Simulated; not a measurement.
**Energy of TiTe₂ along an even scaling of the cell**

System: TiTe₂ (P-3m1, 3 atoms in the cell).
Method: Kohn-Sham DFT of a periodic cell, PBEsol, all-electron LAPW, scalar-relativistic, no spin polarisation.

The 7 runs differ only in the geometry, by an even scaling of the cell at fixed fractional positions. The structure derives from an entry of the Crystallography Open Database.

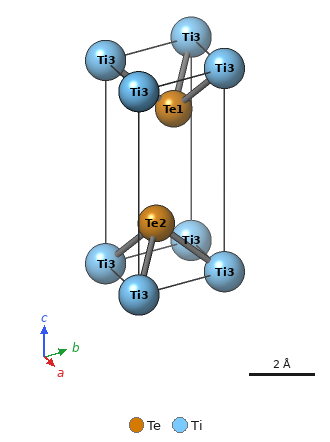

Figure 1. The structure of run 4 (ball-and-stick view of the cell of the calculation, seen slightly off an axis; atoms are numbered from 1 in the order of the input). An atom can appear more than once, as a periodic image.

### Input of run 4
```yaml
crystal:
  lattice:
    - [3.777, 0.0, 0.0]
    - [-1.8885, 3.2709779501, 0.0]
    - [0.0, 0.0, 6.498]
  atoms:
    - { symbol: Te, position: [0.3333333333, 0.6666666667, 0.7372] }
    - { symbol: Te, position: [0.6666666667, 0.3333333333, 0.2628] }
    - { symbol: Ti, position: [0.0, 0.0, 0.0] }
kpoints:
  mp_grid: { grid: [8, 8, 4] }
scf:
  occupations: { method: fermi_dirac, width: 0.05 }
hamiltonian:
  xc: pbesol
  pseudopotentials: { kind: all_electron, lapw: { basis_error: 0.001 } }
output:
  forces: true
  stress: true
  eigenvalues: true
```

Command:
```bash
dft run input.yaml --threads 2 --pin off --max-ram 8192MiB --backend cpu --events-out ev --progress --plain --runs-dir out
```

Run 2 differs from it as follows:
```diff
-    - [3.777, 0.0, 0.0]
-    - [-1.8885, 3.2709779501, 0.0]
-    - [0.0, 0.0, 6.498]
+    - [3.7259532019, 0.0, 0.0]
+    - [-1.8629766009, 3.2267701262, 0.0]
+    - [0.0, 0.0, 6.4101784236]
```

### Results, with one run withheld

| run | volume per atom (Å³) | free energy per atom, from the lowest run given (meV) | pressure (GPa) |
| --- | --- | --- | --- |
| 1 | 25.154 | 2.76 | 1.95 |
| 2 | 25.689 | ? | ? |
| 3 | 26.225 | 0.00 | −1.02 |
| 4 | 26.760 | 5.54 | −2.28 |
| 5 | 27.295 | 15.10 | −3.41 |
| 6 | 27.830 | 28.24 | −4.43 |
| 7 | 28.365 | 44.62 | −5.35 |

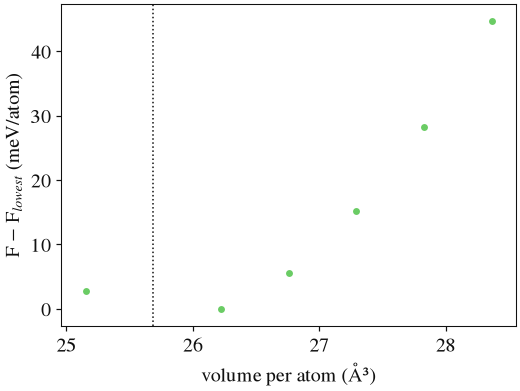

Figure 2. Free energy per atom of the runs given; the dotted line marks run 2.

Fit the runs given and predict run 2.

A cubic polynomial in V^(−2/3) (the Birch–Murnaghan form), fitted to the 6 runs given, misses them by at most 0.01 meV per atom. With x = V^(−2/3) − 0.11138 Å⁻², it reads F = 7.7129 − 5870 x + 9.5658e+05 x² + 6.977e+05 x³ (meV per atom). At run 2 it gives −1.10 meV per atom, and the run itself gives −1.10. The slope of the fit gives a pressure −dF/dV of 0.39 GPa there, and the run prints 0.39 GPa. The fit has its minimum at 25.831 Å³ per atom, where V d²F/dV² gives 69.5 GPa. Cell shape and fractional positions are held, so this is the stiffness under even scaling; the relaxed bulk modulus wasn't computed and can be far lower in a crystal of layers, chains or molecules like this one.

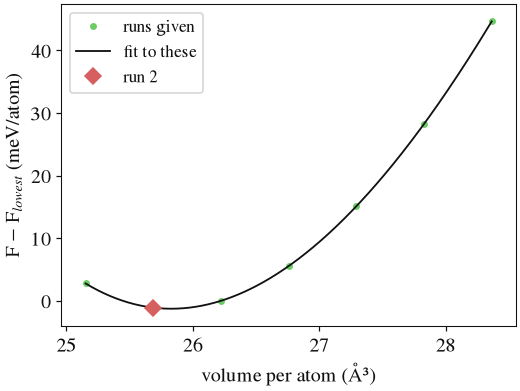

Figure 3. The fit and the withheld run.

### Output, shortened to warnings, some set-up lines, iterations and results (run 2)
```
Basis set: ecut = 248.06192263330985 eV, 701 PW (Γ), exchange–correlation at level 2
Symmetry: 12 space group operations
k-points: 35 of 256
Initial density: superposition of atomic densities (chi_scale 0.1, normalization cell, long waves kept (reshape's long-wave potential 0.06 eV rms))
[...]
SCF iter   1: F=—  HF=-392821.983020 eV  |F-HF|=—  |Δ(HF+E_count)|=         —  Δρ=2.26e-2  dr2=1.77e0  ethr=2.94e-3  ⟨swp⟩=2.0  Hψ=8608  notcnv=0
SCF iter   2: F=—  HF=-392822.199330 eV  |F-HF|=—  |Δ(HF+E_count)|=   2.16e-1  Δρ=2.50e-2  dr2=3.22e0  ethr=2.94e-3  ⟨swp⟩=3.2  Hψ=4267  notcnv=0
SCF iter   3: F=—  HF=-392821.627742 eV  |F-HF|=—  |Δ(HF+E_count)|=   5.72e-1  Δρ=3.16e-3  dr2=8.92e-3  ethr=1.48e-5  ⟨swp⟩=2.7  Hψ=6603  notcnv=0
SCF iter   4: F=—  HF=-392821.627967 eV  |F-HF|=—  |Δ(HF+E_count)|=         —  Δρ=9.47e-4  dr2=1.33e-3  ethr=1.48e-5  ⟨swp⟩=2.0  Hψ=3718  notcnv=0
SCF iter   5: F=—  HF=-392821.627162 eV  |F-HF|=—  |Δ(HF+E_count)|=   8.05e-4  Δρ=2.76e-4  dr2=7.72e-5  ethr=2.22e-6  ⟨swp⟩=2.1  Hψ=3727  notcnv=0
SCF iter   6: F=—  HF=-392821.627150 eV  |F-HF|=—  |Δ(HF+E_count)|=   1.14e-5  Δρ=7.04e-5  dr2=2.52e-6  ethr=1.29e-7  ⟨swp⟩=2.0  Hψ=3724  notcnv=0
SCF iter   7: F=—  HF=-392821.627152 eV  |F-HF|=—  |Δ(HF+E_count)|=   1.54e-6  Δρ=1.52e-5  dr2=1.64e-7  ethr=4.21e-9  ⟨swp⟩=2.6  Hψ=3756  notcnv=0
SCF iter   8: F=-392821.627152 eV  HF=-392821.627152 eV  |F-HF|=2.91e-10  |Δ(HF+E_count)|=   3.75e-8  Δρ=2.57e-6  dr2=2.97e-9  ethr=2.74e-10  ⟨swp⟩=2.1  Hψ=3728  notcnv=0
SCF 1 converged in 8 iterations: F = -392821.627152 eV  dr2 = 2.97e-9
SCF converged after 8 iterations
Free energy (F): -392821.627152 eV
Harris-Foulkes:  -392821.627152 eV  (|F-HF|=2.91e-10)
Internal energy: -392821.615649 eV  (E = F + TS)
E sigma→0 (E₀):  -392821.621400 eV
Entropy (-TS):   -0.011503 eV (-3.834 meV/atom)
Fermi energy:    12.604065 eV
--- Per-component energies (eV) ---
  E_band       = -2305.987022
  E_kinetic    = 413744.973059
  E_xc         = -10546.721304
  E_electrostatic = -796019.867404  (all electrons and nuclei)
  E_smearing   = -0.011503  (= −TS)
  E_closure    = 0.000000  (closes the sum)
  E_atoms      = -392805.220994  (free atoms, spherical and without spin; not in F)
  Σ components = -392821.627152   (vs F -392821.627152, Δ=0.00e0)
  Basis errors (estimates in eV, not in F): energy 3.8e-4 per atom: plane waves 3.4e-4 (1.9e-4 summed), levels above the bands 1.4e-43, relativity 1.3e-8, radial functions 3.5e-5, core shells 2.9e-7; eigenvalues (radial functions only) 1.0e-6; not estimated: angular momenta, meshes, grids; target …
--- Forces (eV/Å), atoms counted from 1 ---
  atom   1  Te    -0.00000000    -0.00000000    -0.22673117
  atom   2  Te     0.00000000     0.00000000     0.22673117
  atom   3  Ti    -0.00000000     0.00000000    -0.00000000
  max |Σ_I F_I| component: 5.78e-19 eV/Å
--- Stress (GPa, compression-positive) ---
        0.095051      -0.000000       0.000000
       -0.000000       0.095051       0.000000
        0.000000      -0.000000       0.977468
  P = ⅓ Tr σ = 0.3892 GPa (3.892 kbar)
```

Cost: 7 timed runs behind this (PBEsol single point; inputs of 3 atoms) took 11 s of wall time each, on 2 threads of Intel Xeon Platinum 8259CL (Skylake/Cascade Lake). The hosts were shared, and the program was a development build.
